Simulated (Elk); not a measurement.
# BP: what the settings do to the optical spectrum, part 2 of 2

Settings are changed, step by step, from a base run on BP.

Elk 11.2.3 (patched build); DFT, PBE, all-electron APW+lo, Dirac cores, scalar-relativistic bands, independent-particle optical response without local fields.

So far. Step 8 (Scissors of 1.5 eV): ε∞ goes from 9.27 to 7.64 and the main peak goes from 5.79 to 7.29 eV, at about the same cost with the bands' step included (this step alone took 1.4 s, against 1.4 s).

### Step 9. Scissors of 2 eV

File elk.in:

```
tasks
  121

optcomp
  1 1

xctype
  20

nempty
  12

lorbcnd
  .true.

rgkmax
  7.0

swidth
  0.0055124

wplot
  400 100 0
  0.0 0.51449

scissor
  0.073499

sppath
  './'

avec
  0.000000000000 4.287788576776 4.287788576776
  4.287788576776 0.000000000000 4.287788576776
  4.287788576776 4.287788576776 0.000000000000

atoms
  2
  'P.in'
  1
  0.750000000000 0.750000000000 0.750000000000   0.000 0.000 0.000
  'B.in'
  1
  0.000000000000 0.000000000000 0.000000000000   0.000 0.000 0.000

ngridk
  13 13 13
```

The run is started by

```console
$ OMP_NUM_THREADS=4 elk
```

Log:

```text
┌─────────────────────────────────┐
│ Elk code version 11.2.3 started │
└─────────────────────────────────┘

Info(readinput): the functional depends on the density's gradient
 muffin-tin radial points multiplied by    2.00000
 (not where nrmtscf is given)

┌────────────────────┐
│ Current task : 121 │
└────────────────────┘
Info(checkmt): changed muffin-tin radius of species 1 (P) from   2.2000 to   2.0148
Info(checkmt): changed muffin-tin radius of species 2 (B) from   1.8000 to   1.6485

Info(findsymcrys): atomic basis shift (lattice) :
  0.2500000000      0.2500000000      0.2500000000
See GEOMETRY.OUT for new atomic positions

Info(dielectric):
 dielectric tensor written to EPSILON_ij.OUT
 optical conductivity written to SIGMA_ij.OUT
 for components
  i = 1, j = 1

┌──────────────────┐
│ Elk code stopped │
└──────────────────┘
```

It took 1.4 s on 4 threads of Arm Neoverse V2, shared host; peak memory 0.04 GiB; 5.3 s of CPU time.

This step gave:

```
electronic dielectric constant ε∞, mean over x, y and z (by symmetry where fewer were run) : 7.239
main peak of Im epsilon, first axis                                                        : 7.786 eV
```

The Im ε has structure finer than the step of the table below, so its rows give means over 1 eV, whole bins alone (the curve runs from 0 to 14.0 eV). Peaks (eV: height): base run 5.8: 32.0, 6.6: 25.4; scissors of 2 eV 7.8: 32.0, 8.6: 25.4.

The runs together. Im ε against photon energy; means over each step:

| photon energy (eV) | base run | scissors of 2 eV |
| --- | --- | --- |
| 1 | 0.0793 | 0.0299 |
| 2 | 0.208 | 0.0669 |
| 3 | 0.785 | 0.124 |
| 4 | 4.76 | 0.240 |
| 5 | 12.6 | 0.809 |
| 6 | 24.2 | 4.78 |
| 7 | 16.2 | 12.6 |
| 8 | 5.76 | 24.2 |
| 9 | 5.78 | 16.2 |
| 10 | 3.13 | 5.77 |
| 11 | 1.96 | 5.78 |
| 12 | 1.98 | 3.14 |
| 13 | 1.19 | 1.97 |

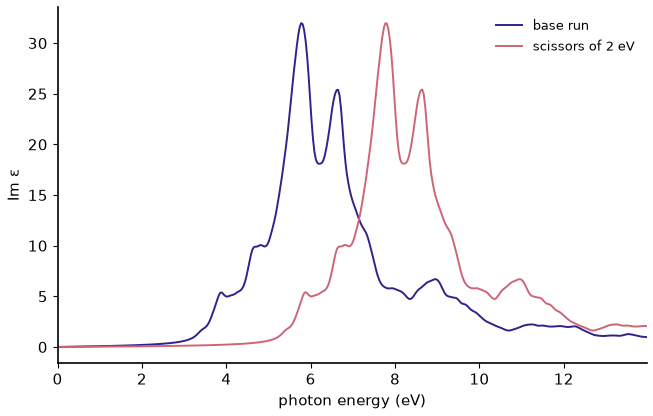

Im ε against photon energy.

ε∞ goes from 9.27 to 7.24 and the main peak goes from 5.79 to 7.79 eV, at about the same cost with the bands' step included (this step alone took 1.4 s, against 1.4 s).

### Step 10. Scissors of 3 eV

Edit elk.in of step 9 so:

```diff
@@ -26,3 +26,3 @@
 scissor
-  0.073499
+  0.110248
```

The run is started by

```console
$ OMP_NUM_THREADS=4 elk
```

Log:

```text
┌─────────────────────────────────┐
│ Elk code version 11.2.3 started │
└─────────────────────────────────┘

Info(readinput): the functional depends on the density's gradient
 muffin-tin radial points multiplied by    2.00000
 (not where nrmtscf is given)

┌────────────────────┐
│ Current task : 121 │
└────────────────────┘
Info(checkmt): changed muffin-tin radius of species 1 (P) from   2.2000 to   2.0148
Info(checkmt): changed muffin-tin radius of species 2 (B) from   1.8000 to   1.6485

Info(findsymcrys): atomic basis shift (lattice) :
  0.2500000000      0.2500000000      0.2500000000
See GEOMETRY.OUT for new atomic positions

Info(dielectric):
 dielectric tensor written to EPSILON_ij.OUT
 optical conductivity written to SIGMA_ij.OUT
 for components
  i = 1, j = 1

┌──────────────────┐
│ Elk code stopped │
└──────────────────┘
```

The job ended after 1.4 s (4 threads; peak memory 0.04 GiB; 5.3 s of CPU time).

Read-outs, printed or worked out from the files:

| Property | Result |
| --- | --- |
| electronic dielectric constant ε∞, mean over x, y and z (by symmetry where fewer were run) | 6.569 |
| main peak of Im epsilon, first axis | 8.786 eV |

The Im ε has structure finer than the step of the table below, so its rows give means over 0.5 eV, whole bins alone (the curve runs from 0 to 14.0 eV). Peaks (eV: height): base run 5.77: 32.0, 6.65: 25.4; scissors of 3 eV 8.78: 32.0, 9.62: 25.4.

The runs together. Table of Im ε by photon energy; means over each step:

| photon energy (eV) | base run | scissors of 3 eV |
| --- | --- | --- |
| 0.5 | 0.0369 | 0.0100 |
| 1.0 | 0.0780 | 0.0204 |
| 1.5 | 0.129 | 0.0317 |
| 2.0 | 0.202 | 0.0444 |
| 2.5 | 0.326 | 0.0592 |
| 3.0 | 0.637 | 0.0773 |
| 3.5 | 2.18 | 0.100 |
| 4.0 | 5.09 | 0.131 |
| 4.5 | 7.62 | 0.174 |
| 5.0 | 11.2 | 0.240 |
| 5.5 | 23.3 | 0.358 |
| 6.0 | 24.4 | 0.666 |
| 6.5 | 22.2 | 2.21 |
| 7.0 | 15.0 | 5.11 |
| 7.5 | 8.60 | 7.64 |
| 8.0 | 5.63 | 11.2 |
| 8.5 | 5.41 | 23.3 |
| 9.0 | 6.17 | 24.4 |
| 9.5 | 4.57 | 22.2 |
| 10.0 | 3.08 | 15.1 |
| 10.5 | 1.92 | 8.61 |
| 11.0 | 2.00 | 5.64 |
| 11.5 | 2.10 | 5.42 |
| 12.0 | 2.02 | 6.18 |
| 12.5 | 1.60 | 4.58 |
| 13.0 | 1.12 | 3.09 |
| 13.5 | 1.18 | 1.92 |

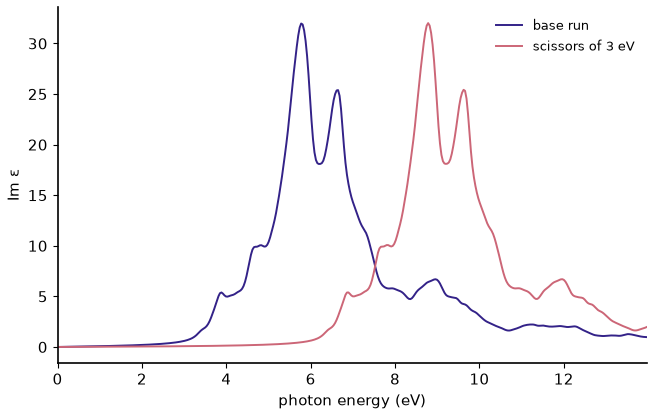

Im ε, plotted against photon energy.

ε∞ goes from 9.27 to 6.57 and the main peak goes from 5.79 to 8.79 eV, at about the same cost with the bands' step included (this step alone took 1.4 s, against 1.4 s).

### Step 11. RPA with local fields

Local fields let the induced charge screen the field inside the cell, which as a rule lowers ε, most along directions where the density is uneven.

This step: DFT, PBE, all-electron APW+lo, Dirac cores, scalar-relativistic bands, RPA, optical limit (Elk 11.2.3 (patched build)).

Edit elk.in of step 10 so:

```diff
@@ -1,3 +1,9 @@
 tasks
-  121
+  320
+
+fxctype
+  1
+
+gmaxrf
+  2.0
 
@@ -25,5 +31,2 @@
 
-scissor
-  0.110248
-
 sppath
```

The run is started by

```console
$ OMP_NUM_THREADS=4 elk
```

Log:

```text
┌─────────────────────────────────┐
│ Elk code version 11.2.3 started │
└─────────────────────────────────┘

Info(readinput): the functional depends on the density's gradient
 muffin-tin radial points multiplied by    2.00000
 (not where nrmtscf is given)

┌────────────────────┐
│ Current task : 320 │
└────────────────────┘
Info(checkmt): changed muffin-tin radius of species 1 (P) from   2.2000 to   2.0148
Info(checkmt): changed muffin-tin radius of species 2 (B) from   1.8000 to   1.6485

Info(findsymcrys): atomic basis shift (lattice) :
  0.2500000000      0.2500000000      0.2500000000
See GEOMETRY.OUT for new atomic positions

Info(tddftlr):
 Dielectric tensor written to EPSILON_TDDFT_ij.OUT
 Inverse written to EPSINV_TDDFT_ij.OUT
 Macroscopic part written to EPSM_TDDFT_ij.OUT
 for components
  i = 1, j = 1

 Faraday angle parameters Δδ and Δβ written to FARADAY.OUT
 MOKE Kerr angle written to KERR_TDDFT.OUT
 Magnetic linear dichroism (MLD) spectrum written to MLD.OUT

 Note that the q-vector is zero and therefore the head of the
 tensor is a 3 × 3 matrix and the wings are 3 × ngrf matrices

┌──────────────────┐
│ Elk code stopped │
└──────────────────┘
```

It took 35 s on 4 threads; peak memory 0.04 GiB; 2.2 min of CPU time.

This step gave:

| Property | Result |
| --- | --- |
| electronic dielectric constant ε∞, mean over x, y and z (by symmetry where fewer were run) | 8.823 |
| main peak of Im epsilon, first axis | 5.803 eV |

The runs together. Table of Im ε by photon energy; read off at these points:

| photon energy (eV) | base run | RPA with local fields |
| --- | --- | --- |
| 0.0 | 0 | - |
| 1.0 | 0.0776 | 0.0722 |
| 2.0 | 0.201 | 0.186 |
| 3.0 | 0.597 | 0.553 |
| 4.0 | 4.99 | 4.62 |
| 5.0 | 10.4 | 9.56 |
| 5.8 | 31.9 | 29.6 |
| 6.0 | 23.7 | 22.5 |
| 6.6 | 25.2 | 23.3 |
| 7.0 | 14.3 | 14.2 |
| 8.0 | 5.72 | 5.62 |
| 9.0 | 6.62 | 6.62 |
| 10.0 | 3.10 | 3.22 |
| 11.0 | 2.03 | 1.95 |
| 12.0 | 2.02 | 2.07 |
| 13.0 | 1.10 | 1.15 |

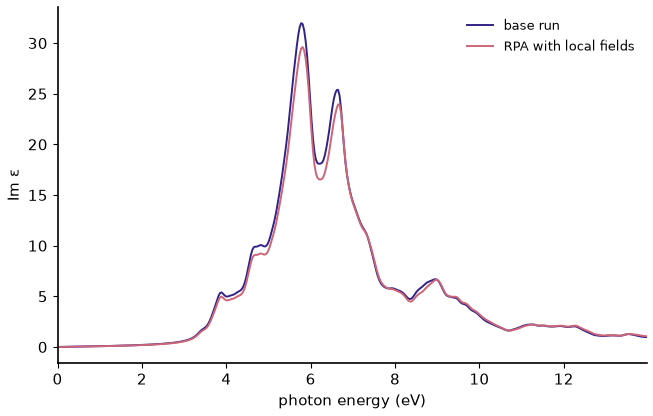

Im ε against photon energy.

ε∞ goes from 9.27 to 8.82 and the main peak goes from 5.79 to 5.80 eV, at 2.9 times the base run's time with the bands' step included (this step alone took 35 s, against 1.4 s).

### Step 12. RPA with local fields with scissors of 0.5 eV

The induced potential is part of this response.

Edit elk.in of step 11 so:

```diff
@@ -31,2 +31,5 @@
 
+scissor
+  0.018375
+
 sppath
```

The run is started by

```console
$ OMP_NUM_THREADS=4 elk
```

Log:

```text
┌─────────────────────────────────┐
│ Elk code version 11.2.3 started │
└─────────────────────────────────┘

Info(readinput): the functional depends on the density's gradient
 muffin-tin radial points multiplied by    2.00000
 (not where nrmtscf is given)

┌────────────────────┐
│ Current task : 320 │
└────────────────────┘
Info(checkmt): changed muffin-tin radius of species 1 (P) from   2.2000 to   2.0148
Info(checkmt): changed muffin-tin radius of species 2 (B) from   1.8000 to   1.6485

Info(findsymcrys): atomic basis shift (lattice) :
  0.2500000000      0.2500000000      0.2500000000
See GEOMETRY.OUT for new atomic positions

Info(tddftlr):
 Dielectric tensor written to EPSILON_TDDFT_ij.OUT
 Inverse written to EPSINV_TDDFT_ij.OUT
 Macroscopic part written to EPSM_TDDFT_ij.OUT
 for components
  i = 1, j = 1

 Faraday angle parameters Δδ and Δβ written to FARADAY.OUT
 MOKE Kerr angle written to KERR_TDDFT.OUT
 Magnetic linear dichroism (MLD) spectrum written to MLD.OUT

 Note that the q-vector is zero and therefore the head of the
 tensor is a 3 × 3 matrix and the wings are 3 × ngrf matrices

┌──────────────────┐
│ Elk code stopped │
└──────────────────┘
```

Wall time 35 s (4 threads); peak memory 0.04 GiB.

This step gave:

| Property | Result |
| --- | --- |
| electronic dielectric constant ε∞, mean over x, y and z (by symmetry where fewer were run) | 8.243 |
| main peak of Im epsilon, first axis | 6.303 eV |

The runs together. Table of Im ε by photon energy; read off at these points:

| photon energy (eV) | base run | RPA with local fields with scissors of 0.5 eV |
| --- | --- | --- |
| 0.00 | 0 | - |
| 0.50 | 0.0367 | 0.0262 |
| 1.00 | 0.0776 | 0.0548 |
| 1.50 | 0.129 | 0.0888 |
| 2.00 | 0.201 | 0.133 |
| 2.50 | 0.320 | 0.198 |
| 3.00 | 0.597 | 0.307 |
| 3.50 | 1.93 | 0.561 |
| 4.00 | 4.99 | 1.79 |
| 4.50 | 7.41 | 4.63 |
| 5.00 | 10.4 | 6.80 |
| 5.50 | 23.0 | 9.57 |
| 5.77 | 31.9 | 14.2 |
| 6.00 | 23.7 | 20.7 |
| 6.30 | 18.4 | 29.6 |
| 6.50 | 23.2 | 22.5 |
| 6.65 | 25.4 | 16.8 |
| 7.00 | 14.3 | 21.0 |
| 7.17 | 12.4 | 24.0 |
| 7.50 | 8.47 | 14.3 |
| 8.00 | 5.72 | 8.73 |
| 8.50 | 5.39 | 5.63 |
| 9.00 | 6.62 | 4.99 |
| 9.50 | 4.65 | 6.63 |
| 10.00 | 3.10 | 4.81 |
| 10.50 | 1.91 | 3.23 |
| 11.00 | 2.03 | 1.96 |
| 11.50 | 2.12 | 1.96 |
| 12.00 | 2.02 | 2.14 |
| 12.50 | 1.59 | 2.07 |
| 13.00 | 1.10 | 1.71 |
| 13.50 | 1.26 | 1.15 |

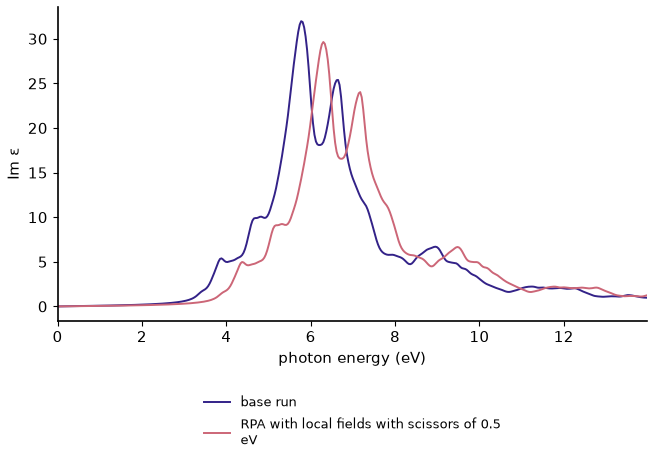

Im ε, plotted against photon energy.

ε∞ goes from 9.27 to 8.24 and the main peak goes from 5.79 to 6.30 eV, at 2.9 times the base run's time with the bands' step included (this step alone took 35 s, against 1.4 s). Kernel and scissors change together here, so their effects are mixed.

### Step 13. RPA with local fields with scissors of 1 eV

Edit elk.in of step 12 so:

```diff
@@ -32,3 +32,3 @@
 scissor
-  0.018375
+  0.036749
```

The run is started by

```console
$ OMP_NUM_THREADS=4 elk
```

Log:

```text
┌─────────────────────────────────┐
│ Elk code version 11.2.3 started │
└─────────────────────────────────┘

Info(readinput): the functional depends on the density's gradient
 muffin-tin radial points multiplied by    2.00000
 (not where nrmtscf is given)

┌────────────────────┐
│ Current task : 320 │
└────────────────────┘
Info(checkmt): changed muffin-tin radius of species 1 (P) from   2.2000 to   2.0148
Info(checkmt): changed muffin-tin radius of species 2 (B) from   1.8000 to   1.6485

Info(findsymcrys): atomic basis shift (lattice) :
  0.2500000000      0.2500000000      0.2500000000
See GEOMETRY.OUT for new atomic positions

Info(tddftlr):
 Dielectric tensor written to EPSILON_TDDFT_ij.OUT
 Inverse written to EPSINV_TDDFT_ij.OUT
 Macroscopic part written to EPSM_TDDFT_ij.OUT
 for components
  i = 1, j = 1

 Faraday angle parameters Δδ and Δβ written to FARADAY.OUT
 MOKE Kerr angle written to KERR_TDDFT.OUT
 Magnetic linear dichroism (MLD) spectrum written to MLD.OUT

 Note that the q-vector is zero and therefore the head of the
 tensor is a 3 × 3 matrix and the wings are 3 × ngrf matrices

┌──────────────────┐
│ Elk code stopped │
└──────────────────┘
```

Elapsed: 36 s, on 4 threads; peak memory 0.04 GiB; 2.2 min of CPU time.

Read-outs, printed or worked out from the files:

- electronic dielectric constant ε∞, mean over x, y and z (by symmetry where fewer were run): 7.748
- main peak of Im epsilon, first axis: 6.803 eV

The runs together. Table of Im ε by photon energy; read off at these points:

| photon energy (eV) | base run | RPA with local fields with scissors of 1 eV |
| --- | --- | --- |
| 0.0 | 0 | - |
| 1.0 | 0.0776 | 0.0428 |
| 2.0 | 0.201 | 0.100 |
| 3.0 | 0.597 | 0.206 |
| 4.0 | 4.99 | 0.567 |
| 5.0 | 10.4 | 4.63 |
| 5.8 | 31.9 | 9.23 |
| 6.0 | 23.7 | 9.58 |
| 6.6 | 25.2 | 24.5 |
| 6.8 | 19.3 | 29.6 |
| 7.0 | 14.3 | 22.5 |
| 7.7 | 6.09 | 23.7 |
| 8.0 | 5.72 | 14.3 |
| 9.0 | 6.62 | 5.64 |
| 10.0 | 3.10 | 6.65 |
| 11.0 | 2.03 | 3.24 |
| 12.0 | 2.02 | 1.96 |
| 13.0 | 1.10 | 2.08 |

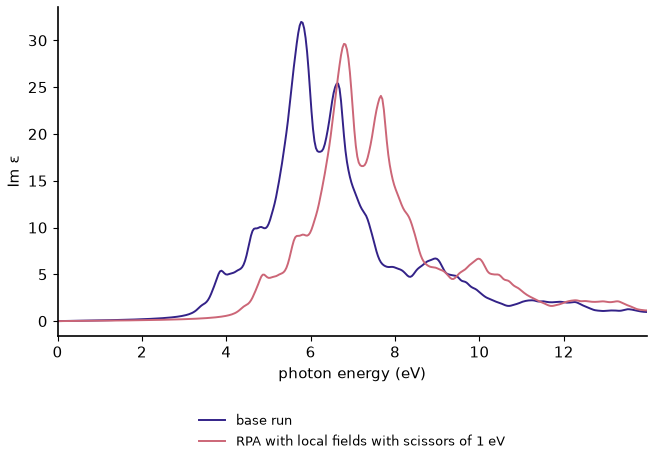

Im ε, plotted against photon energy.

ε∞ goes from 9.27 to 7.75 and the main peak goes from 5.79 to 6.80 eV, at 2.9 times the base run's time with the bands' step included (this step alone took 36 s, against 1.4 s). Kernel and scissors change together here, so their effects are mixed.

### Step 14. The ladder

Times include the step that made the bands; memory is that of the last step alone.

Times are for 4 threads of Arm Neoverse V2, shared host. Results by setting:

| no. | run | electronic dielectric constant ε∞, mean over x, y and z (by symmetry where fewer were run) | main peak of Im epsilon, first axis (eV) | time | memory (GiB) |
| --- | --- | --- | --- | --- | --- |
| 1 | independent particles | 9.265 | 5.786 | 18 s | 0.04 |
| 2 | scissors of 0.25 eV | 8.938 | 6.036 | 18 s | 0.04 |
| 3 | scissors of 0.5 eV | 8.638 | 6.286 | 18 s | 0.04 |
| 4 | scissors of 0.75 eV | 8.361 | 6.536 | 18 s | 0.04 |
| 5 | scissors of 1 eV | 8.104 | 6.786 | 18 s | 0.04 |
| 6 | scissors of 1.5 eV | 7.642 | 7.286 | 18 s | 0.04 |
| 7 | scissors of 2 eV | 7.239 | 7.786 | 18 s | 0.04 |
| 8 | scissors of 3 eV | 6.569 | 8.786 | 18 s | 0.04 |
| 9 | RPA with local fields | 8.823 | 5.803 | 52 s | 0.04 |
| 10 | RPA with local fields with scissors of 0.5 eV | 8.243 | 6.303 | 52 s | 0.04 |
| 11 | RPA with local fields with scissors of 1 eV | 7.748 | 6.803 | 53 s | 0.04 |

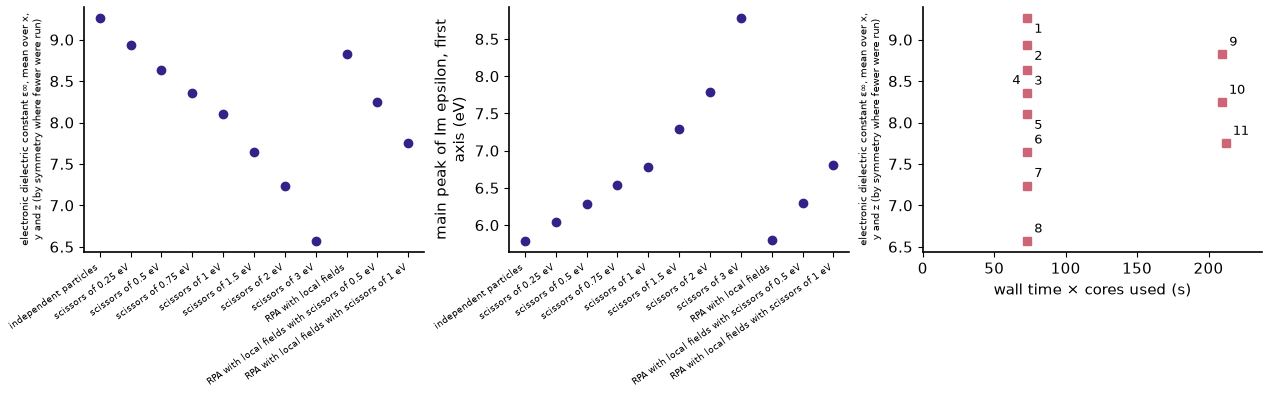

The series as plots; the last panel sets the first result against cost, with the runs numbered as in the table.

### Step 15. Summary of results

| Quantity | Value |
| --- | --- |
| electronic dielectric constant ε∞, mean over x, y and z (by symmetry where fewer were run) (independent particles) | 9.27 |
| main peak of Im epsilon, first axis | 5.79 eV |

What this shows: ε∞ moves most in “scissors of 3 eV” (-29 %), “scissors of 2 eV” (-22 %) and “scissors of 1.5 eV” (-18 %). On the mesh the gap is 1.27 eV and the least direct gap 3.41 eV, so on this mesh the band edges lie at different points. Across the runs of step 14 the electronic dielectric constant ε∞, mean over x, y and z (by symmetry where fewer were run) runs from 6.57 (scissors of 3 eV) to 9.27 (independent particles), while the wall time spans a factor of 2.9. In the base spectrum excitons and phonon-assisted transitions are missing, and so are local fields; PBE gaps are as a rule too small, which pulls the onset down and ε∞ up. The sum runs over mesh points, so small or evenly spaced maxima can still be ripples of the mesh.

[Machine, clock and banner lines and Python warnings are left out of the logs.]

[Logs are printed without paths, hosts, clocks, repeated set-up lines and the standing remarks that a program may print on its own settings, such as how far it seeks lower states.]

[Hosts, paths, dates, database ids (printed as entryN), source tags and the programs' standing remarks are cut or masked in the printed files.]
